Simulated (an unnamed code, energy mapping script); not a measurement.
# NiI2: exchange couplings from total energies, part 2 of 3

How strongly do the moments of NiI2 couple under PBE+U (6 eV)? The plan is to run several orders and fit a Heisenberg model.

PBE with U = 6 eV on Ni d, ortho-atomic projectors; plane waves, U on orthogonalised atomic orbitals unless named otherwise, collinear spin, no spin–orbit coupling.

So far. Step 4 (Order 1: parallel, cell A of 6 atoms): The run ends ferromagnetic.

The database entry behind the starting cell differs from later determinations by our own check (an axis about 0.9 % short against later determinations), so it need not match the best structure at ambient conditions.

## (5) Order 2: compensated +−, cell A of 6 atoms

This order reverses 4 of the 6 neighbours at 3.89 Å, 4 of the 6 neighbours at 6.74 Å and 4 of the 6 neighbours at 6.92 Å, counted for an average magnetic atom.

Input file input.yaml:

```yaml
crystal:
  lattice:
    - [-1.946, 3.370570872, 0.0]
    - [-5.838, -3.370570872, 0.0]
    - [1.946, 1.123523624, 6.544666667]
  atoms:
    - { symbol: Ni, position: [0.5, 0.5, 0.0], spin: 2.0 }
    - { symbol: Ni, position: [0.0, 0.0, 0.0], spin: -2.0 }
    - { symbol: I, position: [0.5, 0.75, 0.75] }
    - { symbol: I, position: [0.0, 0.25, 0.75] }
    - { symbol: I, position: [0.5, 0.25, 0.25] }
    - { symbol: I, position: [0.0, 0.75, 0.25] }
magnetization:
  spin_polarized: true
kpoints:
  mp_grid: { grid: [7, 4, 4] }
hamiltonian:
  xc: pbe
  hubbard:
    sites:
      - { species: Ni, l: d, u_eff: 6.0 }
      - { site: 0, l: d, u_eff: 6.0, starting_ns: [{ spin: up, occupation_matrix: ni1_major }, { spin: down, occupation_matrix: ni1_minor }] }
      - { site: 1, l: d, u_eff: 6.0, starting_ns: [{ spin: up, occupation_matrix: ni1_minor }, { spin: down, occupation_matrix: ni1_major }] }
    projectors: ortho-atomic
    occupation_matrices:
      ni1_major:
        matrix:
          - [0.997, 0.0, 0.0, 0.0, 0.0]
          - [0.0, 0.998, 0.0, 0.0, 0.0]
          - [0.0, 0.0, 0.998, 0.0, 0.0]
          - [0.0, 0.0, 0.0, 0.997, 0.0]
          - [0.0, 0.0, 0.0, 0.0, 0.997]
      ni1_minor:
        matrix:
          - [0.995, 0.0, 0.0, 0.0, 0.0]
          - [0.0, 0.493, 0.0, 0.0, 0.34]
          - [0.0, 0.0, 0.493, 0.34, 0.0]
          - [0.0, 0.0, 0.34, 0.764, 0.0]
          - [0.0, 0.34, 0.0, 0.0, 0.764]
scf:
  occupations: { method: fermi_dirac, width: 0.05 }
output:
  eigenvalues: true
  write_density: true
  write_potential: true
  elf: true
  volumetric_format: npy
```

Command:

```console
$ dft run input.yaml --threads 4 --pin off --max-ram 8192MiB --backend cpu --events-out ev --progress --plain --runs-dir out
```

Numbers of over 12 decimals in the logs are rounded to 6 here.

Output:

```text
[...]
Crystal: 6 atoms, lattice volume = 171.709 Å³
Basis set: ecut = 420 eV, 3375 PW (Γ)
Bands: 65, of which v1, the nominal top of the filled ones, is band 52 counted from 1 (51 counted from 0)
Symmetry: 4 space group operations
[...]
k-points: 40 of 112
[...]
Starting moments: Σ|m| = 4 μB on 2 of 6 sites
Starting magnetic order: antiferromagnet; a translation exchanges its spin sublattices: spin-degenerate at every k-point
[...]
the translation (0.5, 0.5, 0) carries every atom to within crystal.symmetry.tolerance of an atom of its element with the starting moment reversed, but both spin channels are solved: the dense FFT box has an odd point count along it
SCF iter   1: F=—  HF=-41738.862950 eV  |F-HF|=—  |Δ(HF+E_count)|=         —  Δρ=1.41e-1 (↑1.41e-1 ↓1.41e-1)  dr2=9.33e1  dr2_m=1.24e1  M=0.000 μB ∫|m|=0.684 μB  β_m=0.30  ethr=3.10e-3  ⟨swp⟩=6.9  Hψ=20542  notcnv=0  defer=133
[...]
SCF iter  16: F=-41728.550876 eV  HF=-41728.550876 eV  |F-HF|=8.59e-10  |Δ(HF+E_count)|=   1.30e-7  Δρ=3.38e-6 (↑3.38e-6 ↓3.04e-6)  dr2=1.94e-8  dr2_m=7.13e-9  M=-0.000 μB ∫|m|=3.709 μB  ethr=9.62e-11  ⟨swp⟩=12.4  Hψ=28332  notcnv=0
SCF 1 converged in 16 iterations: F = -41728.550876 eV  dr2 = 1.94e-8
[...]
SCF converged after 16 iterations
Magnetization: -0.0000 μB (52.0000 up, 52.0000 down)
Absolute magnetization: 3.7037 μB (∫|ρ↑−ρ↓|, with the PAW one-centre terms)
[...]
Per-site moments (μB) at R_I (Å): [(1.532456, 1.146591), (-1.532463, 1.146591), (-0.050924, 1.146591), (0.050926, 1.146591), (-0.050924, 1.146591), (0.050926, 1.146591)]
Free energy (F): -41728.550876 eV
[...]
Internal energy: -41728.550874 eV  (E = F + TS)
E sigma→0 (E₀):  -41728.550875 eV
Entropy (-TS):   -0.000002 eV (-0.000 meV/atom)
Fermi energy:    8.668691 eV
[...]
--- Specified on-site occupations, and those of the state reported ---
  electrons in the specified blocks: 16.9920 specified, 16.9846 found
[...]
--- Band table (eV; the first three rows and the last of 80) ---
  k-point 0 ↑: bands = [... 48 lower, 8.0148, 8.0162, 8.0230, 8.0316, 9.8097, 9.8733, 10.5724, 11.9809, ... 9 higher]
  k-point 1 ↑: bands = [... 48 lower, 7.7942, 7.8669, 7.9650, 8.0322, 9.7805, 9.7904, 11.0864, 12.7563, ... 9 higher]
  k-point 2 ↑: bands = [... 48 lower, 7.7532, 7.8129, 7.8147, 7.9318, 9.7601, 9.7620, 11.6744, 13.1649, ... 9 higher]
  k-point 39 ↓: bands = [... 48 lower, 6.7827, 6.8202, 7.8895, 7.9267, 9.8478, 9.8520, 10.6185, 10.7985, ... 9 higher]
Occupation matrices written to <dir>
```

The job ended after 29 s (4 threads of Arm Neoverse V1, shared host; peak memory 1 GiB).

Spin moment in the sphere by atom:

```
atom  spin moment in the sphere (μB)
 Ni1                            1.53
 Ni2                           -1.53
  I3                           -0.05
  I4                            0.05
  I5                           -0.05
  I6                            0.05
```

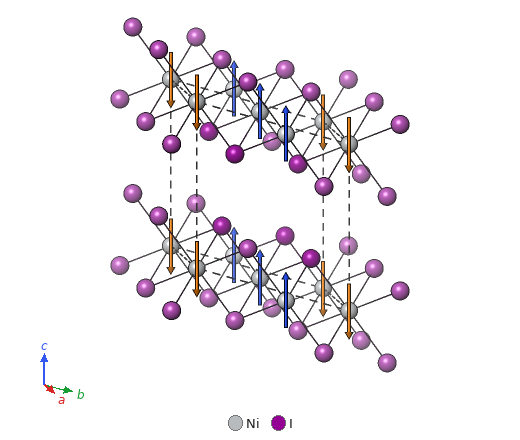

Spin moment in the sphere as arrows, the longest 1.53 μB. Up and down stand for the sign. Arrows give size and sign along the axis of quantisation, drawn up and down the page. The two directions have two colours. Some periodic images of atoms are drawn too.

The run ends antiferromagnetic, 7.14 meV a magnetic atom above the parallel order of its cell.

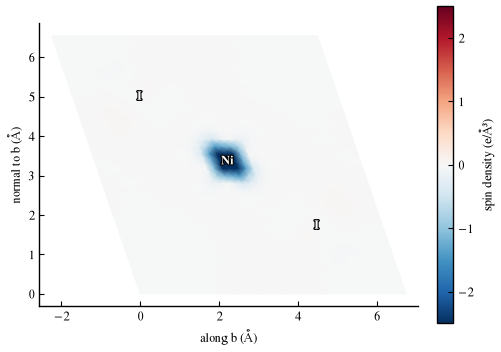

Spin density in the bc plane at fractional x = 0.000, with atoms of Ni and I within 0.2 Å of it. The map starts off the cell's origin, so that atoms lie inside it.

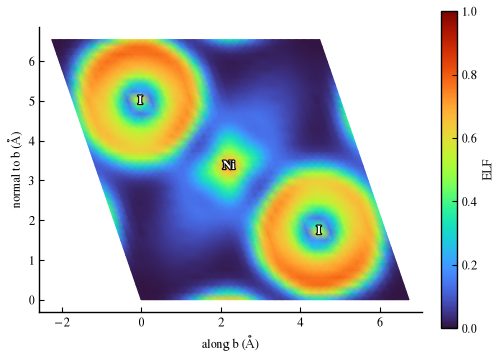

ELF in the bc plane at fractional x = 0.000, with atoms of Ni and I within 0.2 Å of it. It is the smooth field of the valence electrons, not physical close to the nuclei. The map starts off the cell's origin, so that atoms lie inside it.

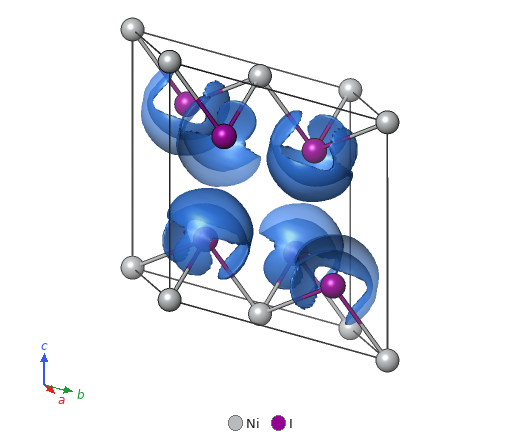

Surface of ELF = 0.71.

## (6) Order 3: parallel, cell B of 9 atoms

A new cell needs its own zero of energy.

Input file input.yaml:

```yaml
crystal:
  lattice:
    - [-5.838, -3.370570872, 0.0]
    - [-5.838, 3.370570872, 0.0]
    - [-1.946, -1.123523624, -6.544666667]
  atoms:
    - { symbol: Ni, position: [0.666666667, 0.666666667, 0.0], spin: 2.0 }
    - { symbol: Ni, position: [0.333333333, 0.333333333, 0.0], spin: 2.0 }
    - { symbol: Ni, position: [0.0, 0.0, 0.0], spin: 2.0 }
    - { symbol: I, position: [0.916666667, 0.666666667, 0.25] }
    - { symbol: I, position: [0.583333333, 0.333333333, 0.25] }
    - { symbol: I, position: [0.25, 0.0, 0.25] }
    - { symbol: I, position: [0.416666667, 0.666666667, 0.75] }
    - { symbol: I, position: [0.083333333, 0.333333333, 0.75] }
    - { symbol: I, position: [0.75, 0.0, 0.75] }
magnetization:
  spin_polarized: true
kpoints:
  mp_grid: { grid: [5, 5, 4] }
hamiltonian:
  xc: pbe
  hubbard:
    sites:
      - { species: Ni, l: d, u_eff: 6.0 }
      - { site: 0, l: d, u_eff: 6.0, starting_ns: [{ spin: up, occupation_matrix: ni1_major }, { spin: down, occupation_matrix: ni1_minor }] }
      - { site: 1, l: d, u_eff: 6.0, starting_ns: [{ spin: up, occupation_matrix: ni1_major }, { spin: down, occupation_matrix: ni1_minor }] }
      - { site: 2, l: d, u_eff: 6.0, starting_ns: [{ spin: up, occupation_matrix: ni1_major }, { spin: down, occupation_matrix: ni1_minor }] }
    projectors: ortho-atomic
    occupation_matrices:
      ni1_major:
        matrix:
          - [0.997, 0.0, 0.0, 0.0, 0.0]
          - [0.0, 0.998, 0.0, 0.0, 0.0]
          - [0.0, 0.0, 0.998, 0.0, 0.0]
          - [0.0, 0.0, 0.0, 0.997, 0.0]
          - [0.0, 0.0, 0.0, 0.0, 0.997]
      ni1_minor:
        matrix:
          - [0.995, 0.0, 0.0, 0.0, 0.0]
          - [0.0, 0.493, 0.0, 0.0, 0.34]
          - [0.0, 0.0, 0.493, 0.34, 0.0]
          - [0.0, 0.0, 0.34, 0.764, 0.0]
          - [0.0, 0.34, 0.0, 0.0, 0.764]
scf:
  occupations: { method: fermi_dirac, width: 0.05 }
output:
  eigenvalues: true
```

Output:

```text
[...]
Crystal: 9 atoms, lattice volume = 257.564 Å³
Basis set: ecut = 420 eV, 5041 PW (Γ)
Bands: 98, of which v1, the nominal top of the filled ones, is band 78 counted from 1 (77 counted from 0)
Symmetry: 12 space group operations
[...]
k-points: 33 of 100
[...]
Starting moments: Σ|m| = 6 μB on 3 of 9 sites
[...]
k-point 0 ↑: bands = [... 74 lower, 7.1788, 7.1788, 7.7622, 7.9320, 7.9320, 8.0421, 8.0421, 11.7972, ... 16 higher]
  k-point 1 ↑: bands = [... 74 lower, 6.8730, 7.1416, 7.1416, 7.8017, 7.8018, 8.1678, 8.1678, 11.8161, ... 16 higher]
  k-point 2 ↑: bands = [... 74 lower, 6.9367, 7.0854, 7.0854, 7.7300, 7.7300, 8.2350, 8.2350, 11.8358, ... 16 higher]
  k-point 32 ↓: bands = [... 74 lower, 7.1882, 9.4008, 9.4712, 9.5340, 9.7230, 9.7375, 9.7851, 11.4002, ... 16 higher]
Occupation matrices written to <dir>
[key lines of the parts left out:]
SCF converged after 16 iterations
Magnetization: 6.0000 μB (81.0000 up, 75.0000 down)
Free energy (F): -62592.848693 eV
Fermi energy:    8.709051 eV
```

Wall time 37 s (4 threads); peak memory 1.7 GiB.

The run ends ferromagnetic. For each magnetic atom its energy differs from the parallel run of the first cell by -0.32 meV, an error that one common reference would have brought in.

## (7) Order 4: uncompensated ++−, cell B of 9 atoms

This order reverses 4 of the 6 neighbours at 3.89 Å, 0 of the 6 neighbours at 6.74 Å and 2.67 of the 6 neighbours at 6.92 Å, counted for an average magnetic atom.

Edit input.yaml of step 6 so:

```diff
@@ -8,3 +8,3 @@
     - { symbol: Ni, position: [0.333333333, 0.333333333, 0.0], spin: 2.0 }
-    - { symbol: Ni, position: [0.0, 0.0, 0.0], spin: 2.0 }
+    - { symbol: Ni, position: [0.0, 0.0, 0.0], spin: -2.0 }
     - { symbol: I, position: [0.916666667, 0.666666667, 0.25] }
@@ -26,3 +26,3 @@
       - { site: 1, l: d, u_eff: 6.0, starting_ns: [{ spin: up, occupation_matrix: ni1_major }, { spin: down, occupation_matrix: ni1_minor }] }
-      - { site: 2, l: d, u_eff: 6.0, starting_ns: [{ spin: up, occupation_matrix: ni1_major }, { spin: down, occupation_matrix: ni1_minor }] }
+      - { site: 2, l: d, u_eff: 6.0, starting_ns: [{ spin: up, occupation_matrix: ni1_minor }, { spin: down, occupation_matrix: ni1_major }] }
     projectors: ortho-atomic
```

Output:

```text
[...]
Crystal: 9 atoms, lattice volume = 257.564 Å³
Basis set: ecut = 420 eV, 5041 PW (Γ)
Bands: 98, of which v1, the nominal top of the filled ones, is band 78 counted from 1 (77 counted from 0)
Symmetry: 4 space group operations
[...]
k-points: 33 of 100
[...]
Starting moments: Σ|m| = 6 μB on 3 of 9 sites
[...]
k-point 0 ↑: bands = [... 74 lower, 7.7574, 7.8097, 7.8421, 7.9824, 7.9824, 9.5387, 9.6974, 11.8205, ... 16 higher]
  k-point 1 ↑: bands = [... 74 lower, 7.0892, 7.7922, 7.7959, 7.9594, 7.9616, 9.6202, 9.6621, 11.8402, ... 16 higher]
  k-point 2 ↑: bands = [... 74 lower, 7.1171, 7.7805, 7.7805, 7.9128, 7.9621, 9.6489, 9.6767, 11.8576, ... 16 higher]
  k-point 32 ↓: bands = [... 74 lower, 6.9908, 7.3482, 7.6863, 9.4945, 9.5137, 9.6619, 9.7440, 11.3054, ... 16 higher]
Occupation matrices written to <dir>
[key lines of the parts left out:]
SCF converged after 18 iterations
Magnetization: 2.0000 μB (79.0000 up, 77.0000 down)
Free energy (F): -62592.863321 eV
Fermi energy:    8.697779 eV
```

It took 43 s on 4 threads; peak memory 1.7 GiB; 2.8 min of CPU time.

The run ends ferrimagnetic, 4.88 meV a magnetic atom below the parallel order of its cell.

## (8) Parallel start in cell C (6 atoms)

A new cell needs its own zero of energy.

Input file input.yaml:

```yaml
crystal:
  lattice:
    - [1.946, -3.370570872, 0.0]
    - [3.892, 0.0, 0.0]
    - [1.946, -1.123523624, 13.089333334]
  atoms:
    - { symbol: Ni, position: [0.0, 0.0, 0.0], spin: 2.0 }
    - { symbol: Ni, position: [0.5, 0.5, 0.5], spin: 2.0 }
    - { symbol: I, position: [0.875, 0.875, 0.375] }
    - { symbol: I, position: [0.375, 0.375, 0.875] }
    - { symbol: I, position: [0.625, 0.625, 0.125] }
    - { symbol: I, position: [0.125, 0.125, 0.625] }
magnetization:
  spin_polarized: true
kpoints:
  mp_grid: { grid: [8, 8, 8] }
hamiltonian:
  xc: pbe
  hubbard:
    sites:
      - { species: Ni, l: d, u_eff: 6.0 }
      - { site: 0, l: d, u_eff: 6.0, starting_ns: [{ spin: up, occupation_matrix: ni1_major }, { spin: down, occupation_matrix: ni1_minor }] }
      - { site: 1, l: d, u_eff: 6.0, starting_ns: [{ spin: up, occupation_matrix: ni1_major }, { spin: down, occupation_matrix: ni1_minor }] }
    projectors: ortho-atomic
    occupation_matrices:
      ni1_major:
        matrix:
          - [0.997, 0.0, 0.0, 0.0, 0.0]
          - [0.0, 0.998, 0.0, 0.0, 0.0]
          - [0.0, 0.0, 0.998, 0.0, 0.0]
          - [0.0, 0.0, 0.0, 0.997, 0.0]
          - [0.0, 0.0, 0.0, 0.0, 0.997]
      ni1_minor:
        matrix:
          - [0.995, 0.0, 0.0, 0.0, 0.0]
          - [0.0, 0.493, 0.0, 0.0, 0.34]
          - [0.0, 0.0, 0.493, 0.34, 0.0]
          - [0.0, 0.0, 0.34, 0.764, 0.0]
          - [0.0, 0.34, 0.0, 0.0, 0.764]
scf:
  occupations: { method: fermi_dirac, width: 0.05 }
output:
  eigenvalues: true
```

Output:

```text
[...]
Crystal: 6 atoms, lattice volume = 171.709 Å³
Basis set: ecut = 420 eV, 3385 PW (Γ)
Bands: 65, of which v1, the nominal top of the filled ones, is band 52 counted from 1 (51 counted from 0)
Symmetry: 24 space group operations
[...]
k-points: 65 of 512
[...]
Starting moments: Σ|m| = 4 μB on 2 of 6 sites
[...]
k-point 0 ↑: bands = [... 48 lower, 7.9321, 7.9321, 8.0422, 8.0422, 8.2351, 8.2351, 11.8730, 12.9671, ... 9 higher]
  k-point 1 ↑: bands = [... 48 lower, 7.9138, 7.9138, 8.0601, 8.0601, 8.2307, 8.2307, 11.9390, 12.9756, ... 9 higher]
  k-point 2 ↑: bands = [... 48 lower, 7.8771, 7.8771, 8.0959, 8.0959, 8.2176, 8.2176, 12.1189, 13.0007, ... 9 higher]
  k-point 64 ↓: bands = [... 48 lower, 6.3823, 6.5401, 9.3646, 9.5117, 9.5897, 9.6124, 11.7264, 12.4259, ... 9 higher]
Occupation matrices written to <dir>
[key lines of the parts left out:]
SCF converged after 16 iterations
Magnetization: 4.0000 μB (54.0000 up, 50.0000 down)
Free energy (F): -41728.565307 eV
Fermi energy:    8.724562 eV
```

Wall time 34 s (4 threads); peak memory 1.4 GiB; 2.3 min of CPU time.

The run ends ferromagnetic. For each magnetic atom its energy differs from the parallel run of the first cell by -0.08 meV, an error that one common reference would have brought in.

## (9) Run 6 (compensated +−; cell C, 6 atoms)

This order reverses 0 of the 6 neighbours at 3.89 Å, 0 of the 6 neighbours at 6.74 Å and 6 of the 6 neighbours at 6.92 Å, counted for an average magnetic atom.

Edit input.yaml of step 8 so:

```diff
@@ -7,3 +7,3 @@
     - { symbol: Ni, position: [0.0, 0.0, 0.0], spin: 2.0 }
-    - { symbol: Ni, position: [0.5, 0.5, 0.5], spin: 2.0 }
+    - { symbol: Ni, position: [0.5, 0.5, 0.5], spin: -2.0 }
     - { symbol: I, position: [0.875, 0.875, 0.375] }
@@ -22,3 +22,3 @@
       - { site: 0, l: d, u_eff: 6.0, starting_ns: [{ spin: up, occupation_matrix: ni1_major }, { spin: down, occupation_matrix: ni1_minor }] }
-      - { site: 1, l: d, u_eff: 6.0, starting_ns: [{ spin: up, occupation_matrix: ni1_major }, { spin: down, occupation_matrix: ni1_minor }] }
+      - { site: 1, l: d, u_eff: 6.0, starting_ns: [{ spin: up, occupation_matrix: ni1_minor }, { spin: down, occupation_matrix: ni1_major }] }
     projectors: ortho-atomic
```

Output:

```text
[...]
Crystal: 6 atoms, lattice volume = 171.709 Å³
Basis set: ecut = 420 eV, 3385 PW (Γ)
Bands: 65, of which v1, the nominal top of the filled ones, is band 52 counted from 1 (51 counted from 0)
Symmetry: 12 space group operations
[...]
k-points: 65 of 512
[...]
Starting moments: Σ|m| = 4 μB on 2 of 6 sites
[...]
k-point 0 ↑: bands = [... 48 lower, 8.0380, 8.0380, 8.1429, 8.1429, 9.8792, 9.8792, 11.9727, 13.0083, ... 9 higher]
  k-point 1 ↑: bands = [... 48 lower, 8.0225, 8.0225, 8.1531, 8.1531, 9.8792, 9.8792, 12.0383, 13.0164, ... 9 higher]
  k-point 2 ↑: bands = [... 48 lower, 7.9894, 7.9894, 8.1715, 8.1715, 9.8792, 9.8792, 12.2170, 13.0392, ... 9 higher]
  k-point 64 ↓: bands = [... 48 lower, 6.3357, 6.3609, 6.9245, 7.1606, 9.4392, 9.5997, 11.5798, 12.3026, ... 9 higher]
Occupation matrices written to <dir>
[key lines of the parts left out:]
SCF converged after 16 iterations
Magnetization: -0.0000 μB (52.0000 up, 52.0000 down)
Free energy (F): -41728.589971 eV
Fermi energy:    8.746411 eV
```

Elapsed: 35 s, on 4 threads; peak memory 1.4 GiB.

The run ends antiferromagnetic, 12.33 meV a magnetic atom below the parallel order of its cell.

## (10) Order 7: parallel, cell D of 6 atoms

The parallel order again, as the reference for this cell.

This run holds the same structure in another cell (b 3.892 → 6.741 Å, c 13.281 → 6.920 Å, α 81.6 → 99.3°, β 81.6 → 106.3°, γ 60.0 → 90.0°).

Input file input.yaml:

```yaml
crystal:
  lattice:
    - [-3.892, 0.0, 0.0]
    - [0.0, 6.741141744, 0.0]
    - [1.946, -1.123523624, -6.544666667]
  atoms:
    - { symbol: Ni, position: [0.0, 0.0, 0.0], spin: 2.0 }
    - { symbol: Ni, position: [0.5, 0.5, 0.0], spin: 2.0 }
    - { symbol: I, position: [0.625, 0.875, 0.25] }
    - { symbol: I, position: [0.125, 0.375, 0.25] }
    - { symbol: I, position: [0.875, 0.625, 0.75] }
    - { symbol: I, position: [0.375, 0.125, 0.75] }
magnetization:
  spin_polarized: true
kpoints:
  mp_grid: { grid: [7, 4, 7] }
hamiltonian:
  xc: pbe
  hubbard:
    sites:
      - { species: Ni, l: d, u_eff: 6.0 }
      - { site: 0, l: d, u_eff: 6.0, starting_ns: [{ spin: up, occupation_matrix: ni1_major }, { spin: down, occupation_matrix: ni1_minor }] }
      - { site: 1, l: d, u_eff: 6.0, starting_ns: [{ spin: up, occupation_matrix: ni1_major }, { spin: down, occupation_matrix: ni1_minor }] }
    projectors: ortho-atomic
    occupation_matrices:
      ni1_major:
        matrix:
          - [0.997, 0.0, 0.0, 0.0, 0.0]
          - [0.0, 0.998, 0.0, 0.0, 0.0]
          - [0.0, 0.0, 0.998, 0.0, 0.0]
          - [0.0, 0.0, 0.0, 0.997, 0.0]
          - [0.0, 0.0, 0.0, 0.0, 0.997]
      ni1_minor:
        matrix:
          - [0.995, 0.0, 0.0, 0.0, 0.0]
          - [0.0, 0.493, 0.0, 0.0, 0.34]
          - [0.0, 0.0, 0.493, 0.34, 0.0]
          - [0.0, 0.0, 0.34, 0.764, 0.0]
          - [0.0, 0.34, 0.0, 0.0, 0.764]
scf:
  occupations: { method: fermi_dirac, width: 0.05 }
output:
  eigenvalues: true
```

Output:

```text
[...]
Crystal: 6 atoms, lattice volume = 171.709 Å³
Basis set: ecut = 420 eV, 3379 PW (Γ)
Bands: 65, of which v1, the nominal top of the filled ones, is band 52 counted from 1 (51 counted from 0)
Symmetry: 8 space group operations
[...]
k-points: 60 of 196
[...]
Starting moments: Σ|m| = 4 μB on 2 of 6 sites
[...]
k-point 0 ↑: bands = [... 48 lower, 7.4710, 7.7623, 7.9320, 7.9321, 8.0421, 8.0422, 11.5304, 11.8731, ... 9 higher]
  k-point 1 ↑: bands = [... 48 lower, 7.4130, 7.5711, 7.8657, 7.8658, 8.1067, 8.1068, 11.2924, 12.1856, ... 9 higher]
  k-point 2 ↑: bands = [... 48 lower, 7.4189, 7.7651, 7.7837, 7.7838, 8.1849, 8.1850, 10.8327, 12.7949, ... 9 higher]
  k-point 59 ↓: bands = [... 48 lower, 6.8233, 6.8576, 9.5979, 9.7127, 9.7377, 9.8945, 11.2086, 11.6334, ... 9 higher]
Occupation matrices written to <dir>
[key lines of the parts left out:]
SCF converged after 16 iterations
Magnetization: 4.0000 μB (54.0000 up, 50.0000 down)
Free energy (F): -41728.565256 eV
Fermi energy:    8.716895 eV
```

Run time: 38 s. Hardware: 4 threads; peak memory 1.3 GiB; 2.5 min of CPU time.

The run ends ferromagnetic. For each magnetic atom its energy differs from the parallel run of the first cell by -0.05 meV, an error that one common reference would have brought in.

(Continued in part 3 of 3.)

[Logs and program files are shortened in this print: banners, set-up blocks, solver, clock and traceback lines can be left out without a mark of their own.]

[Logs are printed without paths, hosts, clocks, repeated set-up lines and the standing remarks that a program may print on its own settings, such as how far it seeks lower states.]

[Hosts, paths, dates, database ids (printed as entryN), source tags and the programs' standing remarks are cut or masked in the printed files.]

[Where a cell is said to come from a database of computed structures, the database is the Materials Project.]
